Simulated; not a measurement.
# Relaxation around Co on the Li site in LiF

Co on the Li site in LiF, a crystal with space group Fm3̄m: charge state +1, in a supercell of 54 atoms whose total spin moment was set to 1 μB. The atoms were relaxed with PBEsol.

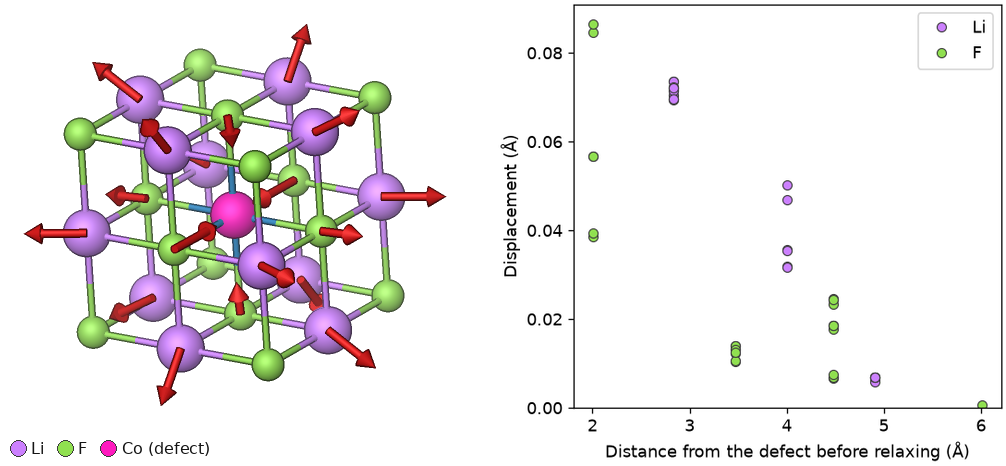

Left: the surroundings of the defect before relaxing, with arrows 17 times as long as the displacements. Right: how far each other atom moves.

The nearest neighbours of the Co atom are six F. Some of them move toward it and others away: F from 2.00 Å to 1.92–2.06 Å. The largest displacement of another atom is 0.09 Å; beyond 4.2 Å, half the shortest distance between a defect and its periodic image, no atom moves by more than 0.03 Å.

Measured cost: 2.6 min on 4 threads of Arm Neoverse V1, shared host (relaxation of atoms, PBEsol, spin-polarised, Li26CoF27, 54 atoms, charge +1, k-mesh 1×1×1, cutoff 420 eV).
